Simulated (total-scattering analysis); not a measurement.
# The zinc-blende solid solution (Zn₀.₇₁,Cd₀.₂₉)S on heating

512 atoms of the zinc-blende solid solution (Zn₀.₇₁,Cd₀.₂₉)S were heated step by step at zero pressure. The method: classical molecular dynamics, Stillinger-Weber II-VI potential (Zhou et al., Phys. Rev. B 88, 085309 (2013)). Each point is an average over 5.2 ps; the energy holds the mean potential energy and 3/2 kT of motion.

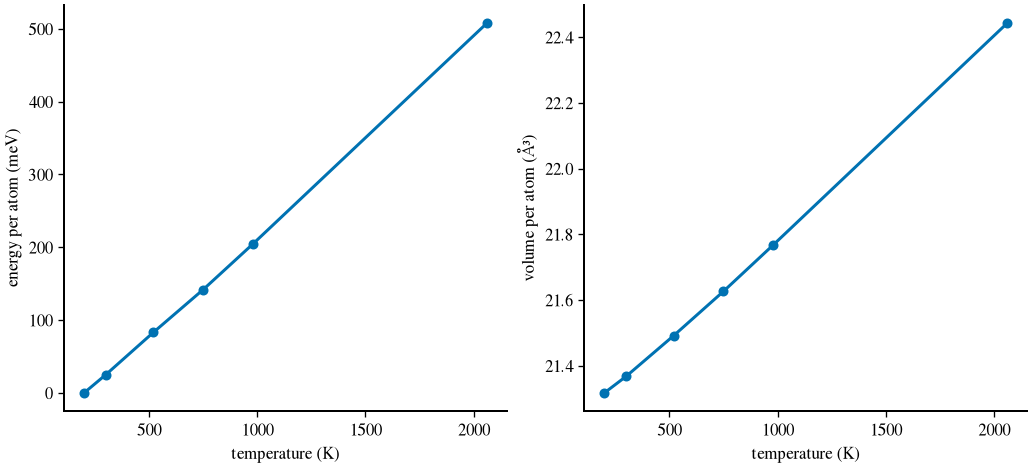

In the crystal the energy rises in a nearly straight line. Up to 750 K its slope is 3.00 k per atom (k is Boltzmann's constant). Classical mechanics gives 3 k for atoms on harmonic springs, half in motion and half in the springs: the rule of Dulong and Petit. Quantum effects, which this run leaves out, would lower it at low temperature. The volume per atom grows with it. A straight line up to 750 K means a linear expansion coefficient of 8.8 × 10⁻⁶ per K (a third of the relative slope of the volume). That is this potential's value, not a measured one. None of the runs shown melted in its few picoseconds. A small perfect crystal without a surface can be heated well beyond its melting point before it melts.

```
T (K)    state  energy from the first point (meV/atom)  volume (Å³/atom)
  200  crystal                                     0.0            21.317
  300  crystal                                    24.9            21.368
  520  crystal                                    83.1            21.492
  750  crystal                                   141.8            21.626
  980  crystal                                   204.5            21.768
 2060  crystal                                   507.4            22.442
```

Unless a measurement is named, the values are calculated.

The run (LAMMPS, dynamics of 29500 steps in all, Zn181Cd75S256, 512 atoms) took 45 s on 1 thread of Arm Neoverse V2, shared host.
